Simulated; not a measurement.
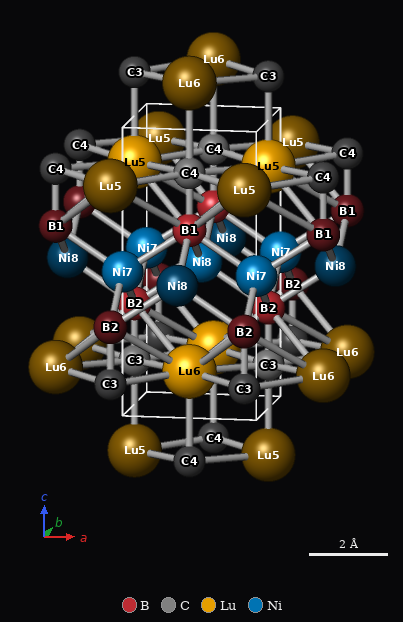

*The structure as given in the input (ball-and-stick view of the cell of the calculation, seen slightly off an axis; neighbours outside the cell are drawn fainter; atoms are numbered from 1 in the order of the input). An atom can appear more than once, as a periodic image.*

## Run report: LuNiBC, single-point calculation

LuNiBC (P4/nmm, 8 atoms in the cell), computed with DFT PBE, scalar-relativistic, plane waves, PAW, spin-polarised.

The structure derives from a Materials Project entry. Figures and captions count atoms from 1; the log counts them from 0 in places.

**Input**
```yaml
crystal:
  lattice:
    - [3.51108552, 0.0, 0.0]
    - [0.0, 3.51108552, 0.0]
    - [0.0, 0.0, 7.56613431]
  atoms:
    - { symbol: B, position: [0.5, 0.0, 0.651335] }
    - { symbol: B, position: [0.0, 0.5, 0.348665] }
    - { symbol: C, position: [0.0, 0.5, 0.150665] }
    - { symbol: C, position: [0.5, 0.0, 0.849335] }
    - { symbol: Lu, position: [0.0, 0.5, 0.838586] }
    - { symbol: Lu, position: [0.5, 0.0, 0.161414] }
    - { symbol: Ni, position: [0.0, 0.0, 0.5], spin: 0.8 }
    - { symbol: Ni, position: [0.5, 0.5, 0.5], spin: 0.8 }
basis:
  ecutwfc: 420
kpoints:
  mp_grid: { grid: [6, 6, 4] }
hamiltonian:
  xc: pbe
scf:
  occupations: { method: gaussian, width: 0.1 }
  lower_state_search: "off"
output:
  forces: true
  stress: true
  eigenvalues: true
  populations: true
magnetization:
  spin_polarized: true
```

Command:
```bash
dft run input.yaml --threads 8 --pin off --max-ram 14336MiB --backend cpu --events-out ev --progress --plain --runs-dir out
```

**What the program printed**
```
Lu: projections on atomic orbitals take those of the free atom [Kr 4d10] 4f14 5s2 5p6 5d1 6s2, of charge +0.00 (hamiltonian.pseudopotentials.projection_atoms); the dataset's partial waves leave at most 5.1e-5 of an orbital's norm unspanned inside its sphere
Engine: dft, aarch64-unknown-linux-gnu
Pseudopotentials: kind: paw
Pseudopotential: B, paw, valence charge 3, recommended cutoff 420 eV (normal), B.paw
Pseudopotential: C, paw, valence charge 4, recommended cutoff 420 eV (normal), C.paw
Pseudopotential: Lu, paw, valence charge 25, recommended cutoff 420 eV (normal), Lu.paw
Pseudopotential: Ni, paw, valence charge 18, recommended cutoff 420 eV (normal), Ni.paw
Functional definition: PBE
  parameter kappa = 0.804
  parameter beta = 0.06672455060314922
  exchange = pbe_x(kappa = kappa, mu = beta*pi^2/3)
  correlation = pbe_c(beta = beta)
Crystal: 8 atoms, lattice volume = 93.273 Å³
Basis set: ecut = 420 eV, 1813 PW (Γ), exchange–correlation on 48×48×108 points (8 copies of the dense FFT grid, shifted against one another)
Bands: 61, of which v1, the nominal top of the filled ones, is band 50 counted from 1 (49 counted from 0)
Symmetry: 16 space group operations
Space group: P4/nmm (ITA 129), of the structure as read, at distance tolerance 4.5e-5 Å
Magnetic group: BNS 129.411 (UNI 1071), of the structure as read, at distance tolerance 4.5e-5 Å
k-points: 30 of 144
Non-local potential: B, projectors of the file, l = 0: 2, l = 1: 2, l = 2: 1
Non-local potential: C, projectors of the file, l = 0: 2, l = 1: 2, l = 2: 1
Non-local potential: Lu, projectors of the file, l = 0: 3, l = 1: 2, l = 2: 2, l = 3: 3
Non-local potential: Ni, projectors of the file, l = 0: 3, l = 1: 2, l = 2: 3, l = 3: 1
PAW form: soft (Blöchl's): semilocal exchange-correlation on the pseudo side does not see the compensation charge
PAW one-centre angular grid: B, 110 points (default); XC on 64 Gauss nodes
PAW one-centre angular grid: C, 110 points (default); XC on 64 Gauss nodes
PAW one-centre angular grid: Lu, 590 points (default); XC on 64 Gauss nodes
PAW one-centre angular grid: Ni, 590 points (default); XC on 64 Gauss nodes
Initial density: superposition of atomic densities (chi_scale 0.1, normalization cell, long waves kept (reshape's long-wave potential 0.47 eV rms))
Starting moments: Σ|m| = 1.6 μB on 2 of 8 sites
Initial wavefunctions: pseudopotential atomic-orbital guess
Functional: x = pbe(κ = 0.804, μ = 0.2195149727645171), c = pbe(β = 0.06672455060314922)
SCF iter   1: F=—  HF=-41972.426765 eV  |F-HF|=—  |Δ(HF+E_count)|=         —  Δρ=1.94e-1 (↑1.76e-1 ↓1.94e-1)  dr2=1.73e2  dr2_m=1.13e-1  M=1.599 μB ∫|m|=1.858 μB  β_m=1.00  ethr=3.10e-3  ⟨swp⟩=6.0  Hψ=16076  notcnv=0  defer=11
preconditioner: auto → Kerker (q_TF=auto, 2.760 Å⁻¹)  [metal: Δε(μ)=0.014 eV  Ē_g=12.031 eV  σ=0.100 eV  W_gap=0.08  n_scr=38 (ndim 8)  ℏωp=34.4 eV  f_vac=0.000  D(μ)=6.43/eV (n_scr^D=56)]
spin=Collinear: Kerker preconditioning applied to the charge; magnetization (m = ρ↑ − ρ↓) channel mixes plain (no charge-response kernel on spin).
SCF iter   2: F=—  HF=-41969.224070 eV  |F-HF|=—  |Δ(HF+E_count)|=    3.20e0  Δρ=1.94e-1 (↑9.37e-2 ↓1.94e-1)  dr2=4.40e1  dr2_m=2.47e0  M=0.102 μB ∫|m|=0.367 μB  β_m=0.30  ethr=3.10e-3  ⟨swp⟩=5.0  Hψ=11908  notcnv=0  defer=268
SCF iter   3: F=—  HF=-41963.149971 eV  |F-HF|=—  |Δ(HF+E_count)|=    6.07e0  Δρ=4.52e-2 (↑3.38e-2 ↓4.52e-2)  dr2=6.91e0  dr2_m=8.43e-1  M=0.131 μB ∫|m|=0.613 μB  β_m=0.30  ethr=3.10e-3  ⟨swp⟩=4.7  Hψ=10259  notcnv=0  defer=343
SCF iter   4: F=—  HF=-41962.631997 eV  |F-HF|=—  |Δ(HF+E_count)|=   5.18e-1  Δρ=4.65e-2 (↑4.65e-2 ↓1.18e-2)  dr2=3.48e0  dr2_m=5.18e-1  M=0.099 μB ∫|m|=0.529 μB  β_m=0.30  ethr=3.10e-3  ⟨swp⟩=3.8  Hψ=7796  notcnv=0  defer=315
SCF iter   5: F=—  HF=-41962.433148 eV  |F-HF|=—  |Δ(HF+E_count)|=   1.99e-1  Δρ=3.29e-2 (↑1.28e-2 ↓3.29e-2)  dr2=6.83e-1  dr2_m=3.44e-1  M=0.104 μB ∫|m|=0.390 μB  β_m=0.30  ethr=3.10e-3  ⟨swp⟩=3.4  Hψ=5319  notcnv=0  defer=315
SCF iter   6: F=—  HF=-41962.336562 eV  |F-HF|=—  |Δ(HF+E_count)|=   9.66e-2  Δρ=2.22e-2 (↑2.22e-2 ↓1.15e-2)  dr2=3.33e-1  dr2_m=2.29e-1  M=0.045 μB ∫|m|=0.335 μB  β_m=0.30  ethr=6.83e-4  ⟨swp⟩=3.4  Hψ=7179  notcnv=0  defer=316
SCF iter   7: F=—  HF=-41962.319968 eV  |F-HF|=—  |Δ(HF+E_count)|=   1.66e-2  Δρ=1.60e-2 (↑1.60e-2 ↓1.03e-2)  dr2=4.57e-2  dr2_m=1.42e-1  M=0.038 μB ∫|m|=0.278 μB  β_m=0.30  ethr=3.33e-4  ⟨swp⟩=2.8  Hψ=5211  notcnv=0  defer=316
SCF iter   8: F=—  HF=-41962.344186 eV  |F-HF|=—  |Δ(HF+E_count)|=   2.42e-2  Δρ=1.38e-2 (↑1.38e-2 ↓6.93e-3)  dr2=4.88e-2  dr2_m=9.06e-2  M=0.025 μB ∫|m|=0.232 μB  β_m=0.30  ethr=4.57e-5  ⟨swp⟩=2.3  Hψ=6571  notcnv=0  defer=316
Mixer restart at iter 8: flushing history
spin-set hold released at iteration 8 (site moments contracting): the magnetisation degrees of freedom join the quasi-Newton model from the next iteration; the mixer history was flushed
SCF iter   9: F=—  HF=-41962.347123 eV  |F-HF|=—  |Δ(HF+E_count)|=   2.94e-3  Δρ=9.20e-3 (↑7.36e-3 ↓9.20e-3)  dr2=2.70e-3  dr2_m=5.83e-2  M=0.021 μB ∫|m|=0.189 μB  β_m=0.59  ethr=4.57e-5  ⟨swp⟩=1.8  Hψ=4236  notcnv=0  defer=316
SCF iter  10: F=—  HF=-41962.360759 eV  |F-HF|=—  |Δ(HF+E_count)|=   1.36e-2  Δρ=1.07e-2 (↑1.07e-2 ↓1.52e-3)  dr2=1.20e-1  dr2_m=1.87e-2  M=0.006 μB ∫|m|=0.124 μB  β_m=0.59  ethr=2.70e-6  ⟨swp⟩=3.0  Hψ=10205  notcnv=0  defer=314
SCF iter  11: F=—  HF=-41962.356163 eV  |F-HF|=—  |Δ(HF+E_count)|=   4.60e-3  Δρ=2.23e-3 (↑1.60e-3 ↓2.23e-3)  dr2=1.02e-2  dr2_m=1.40e-4  M=-0.003 μB ∫|m|=0.026 μB  β_m=0.66  ethr=2.70e-6  ⟨swp⟩=2.9  Hψ=8539  notcnv=0  defer=316
SCF iter  12: F=—  HF=-41962.355780 eV  |F-HF|=—  |Δ(HF+E_count)|=   3.83e-4  Δρ=1.10e-3 (↑7.05e-4 ↓1.10e-3)  dr2=2.12e-3  dr2_m=5.11e-5  M=-0.002 μB ∫|m|=0.014 μB  β_m=0.56  ethr=2.70e-6  ⟨swp⟩=2.6  Hψ=7260  notcnv=0  defer=312
SCF iter  13: F=—  HF=-41962.355318 eV  |F-HF|=—  |Δ(HF+E_count)|=   4.61e-4  Δρ=2.90e-4 (↑2.90e-4 ↓1.39e-4)  dr2=1.64e-4  dr2_m=8.72e-6  M=-0.001 μB ∫|m|=0.006 μB  β_m=0.72  ethr=2.12e-6  ⟨swp⟩=2.4  Hψ=6187  notcnv=0  defer=312
SCF iter  14: F=—  HF=-41962.355343 eV  |F-HF|=—  |Δ(HF+E_count)|=   2.46e-5  Δρ=2.59e-4 (↑2.59e-4 ↓2.11e-4)  dr2=2.02e-4  dr2_m=9.07e-7  M=-0.000 μB ∫|m|=0.002 μB  β_m=0.72  ethr=1.64e-7  ⟨swp⟩=2.3  Hψ=5747  notcnv=0  defer=312
SCF iter  15: F=—  HF=-41962.355336 eV  |F-HF|=—  |Δ(HF+E_count)|=   7.20e-6  Δρ=8.09e-5 (↑8.09e-5 ↓5.59e-5)  dr2=2.23e-5  dr2_m=1.91e-7  M=-0.000 μB ∫|m|=0.001 μB  β_m=0.64  ethr=1.64e-7  ⟨swp⟩=1.4  Hψ=3503  notcnv=0  defer=312
SCF iter  16: F=—  HF=-41962.355365 eV  |F-HF|=—  |Δ(HF+E_count)|=   2.98e-5  Δρ=1.09e-5 (↑8.11e-6 ↓1.09e-5)  dr2=9.57e-7  dr2_m=1.19e-8  M=-0.000 μB ∫|m|=0.000 μB  β_m=0.72  ethr=2.23e-8  ⟨swp⟩=2.2  Hψ=6068  notcnv=0  defer=312
SCF iter  17: F=—  HF=-41962.355365 eV  |F-HF|=—  |Δ(HF+E_count)|=   1.21e-8  Δρ=2.20e-5 (↑1.99e-5 ↓2.20e-5)  dr2=1.57e-6  dr2_m=1.68e-9  M=0.000 μB ∫|m|=0.000 μB  β_m=0.72  ethr=9.57e-10  ⟨swp⟩=2.1  Hψ=6334  notcnv=0  defer=312
SCF iter  18: F=—  HF=-41962.355365 eV  |F-HF|=—  |Δ(HF+E_count)|=   1.09e-7  Δρ=6.02e-6 (↑6.02e-6 ↓5.55e-6)  dr2=1.36e-7  dr2_m=2.47e-10  M=0.000 μB ∫|m|=0.000 μB  β_m=0.80  ethr=9.57e-10  ⟨swp⟩=1.9  Hψ=4070  notcnv=0  defer=312
SCF iter  19: F=-41962.355365 eV  HF=-41962.355365 eV  |F-HF|=6.82e-9  |Δ(HF+E_count)|=   1.30e-8  Δρ=1.16e-6 (↑1.11e-6 ↓1.16e-6)  dr2=5.29e-9  dr2_m=5.58e-11  M=0.000 μB ∫|m|=0.000 μB  ethr=1.00e-10  ⟨swp⟩=14.7  Hψ=23561  notcnv=0
WARN: the starting moments were not kept: the SCF closed with an absolute magnetisation of 1.8e-5 μB, where they sum to 1.6 μB in size (2 sites). That is at most 0.1 of that sum. Measured as dr2_m measures the in/out step, that magnetisation stands 5.7e-11 eV from none, at or under the dr2_threshold of 1.0e-7 eV: it is no larger than a step whose dr2_m would equal this threshold. The system may hold no moment; this SCF shows only that its start led to no more than that. To try another start: raise the starting moments (crystal.atoms[].spin, magnetization.per_species, magnetization.initial_magnetization, or on a non-collinear deck that types none of these the spinor_matrix: blocks that start its atoms; where the total moment is fixed, keep their sum and leave initial_magnetization as it is; typed ones take the place of any that the run laid by itself, positive ones on a crystal's lanthanoids without a Hubbard term where scf.initial_density.shell_occupations: [] is typed) or, if the notice of its spin-set hold's release reads "site moments contracting" or "site moments show no strong build", lengthen the hold (scf.mixing.spin_hold: { on: { confirm: 4 } }). Each may lead to a state that holds a moment. A second SCF, from the converged charge density, with the starting moments and any scf.initial_density.shell_occupations laid on it anew, would have followed, and was not run: the deck does not ask for one (magnetization.retry_lost_moments is false, the default). To let it run, set magnetization.retry_lost_moments: true and run the deck again, where that key's refused combinations let it; where memory then withholds it, that run's warning says so.
SCF 1 converged in 19 iterations: F = -41962.355365 eV  dr2 = 5.29e-9
  greatest PAW one-centre occupation: 1.000 electrons in one spin orbital (limit 2), on the Ni atom at site 7 (counted from 0), in its partial waves of l = 1
```

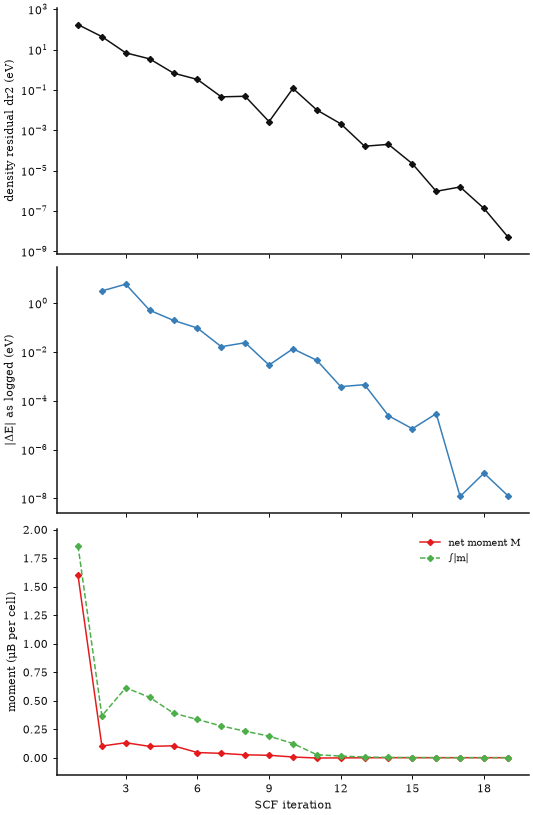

*Convergence of the self-consistent field: density residual dr2, size of the energy change and magnetic moment against the SCF iteration.*

The residual comes down, with one marked jump up, by a factor of about 40, at step 10. The net moment goes from 1.6 to 0.0 μB per cell, and ∫|m| falls to zero.

```
SCF converged after 19 iterations
Magnetization: 0.0000 μB (50.0000 up, 50.0000 down)
Absolute magnetization: 0.0000 μB (∫|ρ↑−ρ↓|, with the PAW one-centre terms)
Spin contamination: 0.0000 ħ² per cell (⟨S²⟩ above its minimum at these occupations)
Per-site moments (μB) at R_I (Å): [(-9.109966677063703e-8, 0.6179640197692502), (-9.10996667496883e-8, 0.61796401976925), (1.0695192722022043e-6, 0.61796401976925), (1.0695192721504838e-6, 0.6179640197692502), (1.6908551354608989e-7, 0.9740080470988268), (1.6908551352798506e-7, 0.9740080470988272), (-2.506738050148963e-6, 0.8645790722222056), (-2.5067380501007726e-6, 0.8645790722222056)]
Free energy (F): -41962.355365 eV
Harris-Foulkes:  -41962.355365 eV  (|F-HF|=6.82e-9)
Internal energy: -41962.347025 eV  (E = F + TS)
E sigma→0 (E₀):  -41962.351195 eV
Entropy (-TS):   -0.008340 eV (-1.043 meV/atom)
Fermi energy:    15.724979 eV
--- Per-component energies (eV) ---
  E_band       = -413.941819
  E_kinetic    = 1683.676535
  E_local      = -21098.088171  (includes V_loc(G=0)·N_el)
  E_nonlocal   = 2492.951626
  E_hartree    = 8902.054778
  E_xc         = -771.618831
  E_vxc        = -937.731560  (∫ρ·V_xc dr)
  E_paw        = -18359.598141  (= ΣΔE_a)
  E_vpaw       = -358.863411  (= ΣTr[D̂ρ^β])
  E_aug_tail   = 0.001065  (compensation charges beyond the density's cutoff)
  E_ewald      = -14811.725886
  E_smearing   = -0.008340  (= −TS)
  E_closure    = 0.000000  (closes the sum)
  Σ components = -41962.355365   (vs F -41962.355365, Δ=0.00e0)
--- Forces (eV/Å), atoms counted from 1 ---
  atom   1  B      0.00000000     0.00000000     0.22101459
  atom   2  B     -0.00000000     0.00000000    -0.22101459
  atom   3  C      0.00000000     0.00000000     0.07562942
  atom   4  C      0.00000000     0.00000000    -0.07562942
  atom   5  Lu     0.00000000     0.00000000     0.08227477
  atom   6  Lu     0.00000000     0.00000000    -0.08227477
  atom   7  Ni     0.00000000     0.00000000     0.00000000
  atom   8  Ni     0.00000000     0.00000000    -0.00000000
  max |Σ_I F_I| component: 2.78e-17 eV/Å
--- Stress (GPa, compression-positive) ---
       -1.847357       0.000000       0.000000
        0.000000      -1.847357       0.000000
        0.000000       0.000000      -1.818266
  P = ⅓ Tr σ = -1.8377 GPa (-18.377 kbar)
--- Band table (eV; the first three rows and the last of 60) ---
  k-point 0 ↑: bands = ["-87.8151", "-87.7915", "-48.2962", "-48.2962", "-48.1869", "-48.1869", "-48.1374", "-48.1136", "-39.5022", "-39.4830", "-10.4165", "-10.1762", "-10.1762", "-10.1735", "-10.0788", "-10.0788", "3.0162", "3.8079", "6.9190", "9.5937", "10.9802", "11.1828", "11.4483", "11.4483", "11.5612", "11.5612", "11.6371", "11.6529", "11.6529", "11.6864", "11.6923", "11.7007", "11.7007", "11.7329", "11.7502", "11.9809", "11.9809", "12.0247", "12.1879", "13.2889", "13.2889", "13.4712", "13.7848", "14.6774", "14.7971", "14.7971", "15.3239", "15.6789", "15.6789", "16.0380", "16.1179", "16.3088", "16.3088", "16.9877", "20.2827", "20.4184", "20.9742", "21.0122", "21.0122", "21.2958", "21.5533"]
  k-point 1 ↑: bands = ["-87.8151", "-87.7915", "-48.2962", "-48.2962", "-48.1869", "-48.1869", "-48.1374", "-48.1136", "-39.5021", "-39.4830", "-10.4147", "-10.1762", "-10.1762", "-10.1755", "-10.0788", "-10.0788", "3.1178", "3.6894", "6.8994", "9.4626", "11.1313", "11.2388", "11.4516", "11.4516", "11.5443", "11.5443", "11.6411", "11.6718", "11.6718", "11.6863", "11.6896", "11.7074", "11.7074", "11.7255", "11.7291", "11.9839", "11.9839", "12.1886", "12.2137", "13.2753", "13.2753", "13.6439", "13.8283", "14.6773", "14.7669", "14.7669", "15.3239", "15.3555", "15.3555", "15.4684", "15.8733", "16.9952", "16.9952", "17.2262", "19.7488", "19.7488", "20.2847", "20.4070", "21.0523", "21.3099", "21.6696"]
  k-point 2 ↑: bands = ["-87.8151", "-87.7915", "-48.2962", "-48.2962", "-48.1869", "-48.1869", "-48.1374", "-48.1136", "-39.5021", "-39.4831", "-10.4129", "-10.1775", "-10.1763", "-10.1763", "-10.0787", "-10.0787", "3.3128", "3.4772", "6.8819", "9.3534", "11.2564", "11.2780", "11.4554", "11.4554", "11.5309", "11.5309", "11.6466", "11.6790", "11.6820", "11.6820", "11.6936", "11.7117", "11.7187", "11.7187", "11.7244", "11.9874", "11.9874", "12.1894", "12.4058", "13.2601", "13.2601", "13.8759", "14.3514", "14.3906", "14.6772", "14.7346", "14.7346", "15.1943", "15.1943", "15.3239", "15.6855", "17.4042", "17.9366", "17.9366", "18.5856", "18.5856", "20.2846", "20.3959", "21.2174", "21.3236", "21.4178"]
  k-point 29 ↓: bands = ["-87.8032", "-87.8032", "-48.3097", "-48.3097", "-48.1766", "-48.1766", "-48.1253", "-48.1253", "-39.4753", "-39.4753", "-10.4315", "-10.4315", "-10.2820", "-10.2820", "-10.2364", "-10.2364", "4.2657", "4.2657", "9.8300", "9.8300", "10.2055", "10.2055", "11.6139", "11.6139", "11.6239", "11.6239", "11.6738", "11.6738", "11.7119", "11.7119", "11.7137", "11.7137", "11.7185", "11.7185", "11.7219", "11.7219", "12.1838", "12.1838", "12.6222", "12.6222", "12.8662", "12.8662", "13.5472", "13.5472", "13.7374", "13.7374", "14.3655", "14.3655", "14.5621", "14.5621", "15.1596", "15.1596", "17.2310", "17.2310", "20.7774", "20.7774", "22.2144", "22.2144", "22.4609", "22.4609", "22.6193"]
--- Löwdin populations: 8 sites ---
  site symbol       q [e]    m [muB]
     0      B      3.5831     0.0000
     1      B      3.5831     0.0000
     2      C      4.5247     0.0000
     3      C      4.5247     0.0000
     4     Lu     24.3745     0.0000
     5     Lu     24.3745     0.0000
     6     Ni     17.3561    -0.0000
     7     Ni     17.3561    -0.0000
  spilling = 0.003232 (of n_electrons = 100.000000)
```

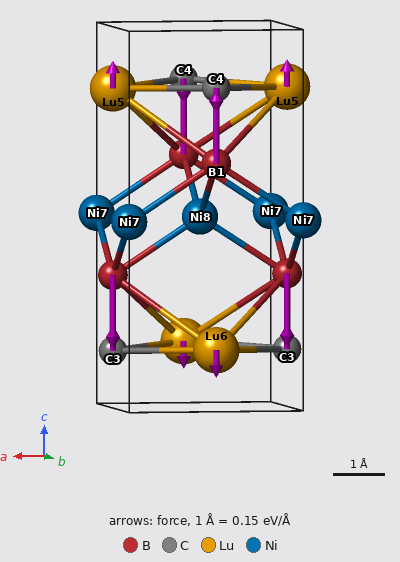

*Forces on the atoms as pink arrows (ball-and-stick view of the cell of the calculation, seen at an oblique angle; atoms are numbered from 1 in the order of the input).*

The largest act on B1, B2 (0.22 eV/Å); Lu5, Lu6 (0.08 eV/Å); C3, C4 (0.08 eV/Å). The geometry is not a stationary point of this energy.

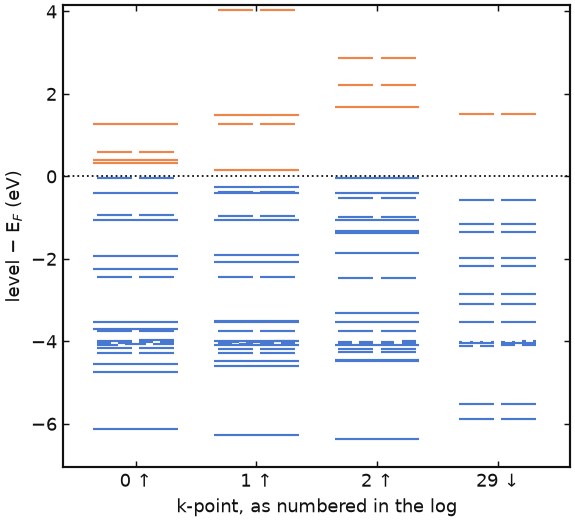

*Kohn–Sham levels near the Fermi level (dotted) at the few k-points that the log prints; levels within 0.02 eV of each other stand side by side.*

The system is metallic on the full mesh.

**Summary**

| quantity | value |
| --- | --- |
| outcome | converged |
| space group (tolerance 0.01 Å) | P4/nmm (129) |
| electrons treated | 100 |
| free energy | −41962.3554 eV |
| Fermi energy | 15.725 eV |
| gap on the k-point mesh | none (metallic) |
| net moment of the cell | 0.00 μB |
| integrated absolute moment | 0.00 μB |
| pressure | −1.84 GPa |
| largest force (length of the vector) | 0.221 eV/Å |
| hardware | 8 threads of Arm Neoverse V2, 24 GiB of memory available, shared host |
| wall time | 6.4 s (CPU time 47 s) |
| peak memory | 0.74 GiB |

The electronic state found may not be the lowest one. The program warns: some starting moments were not kept.
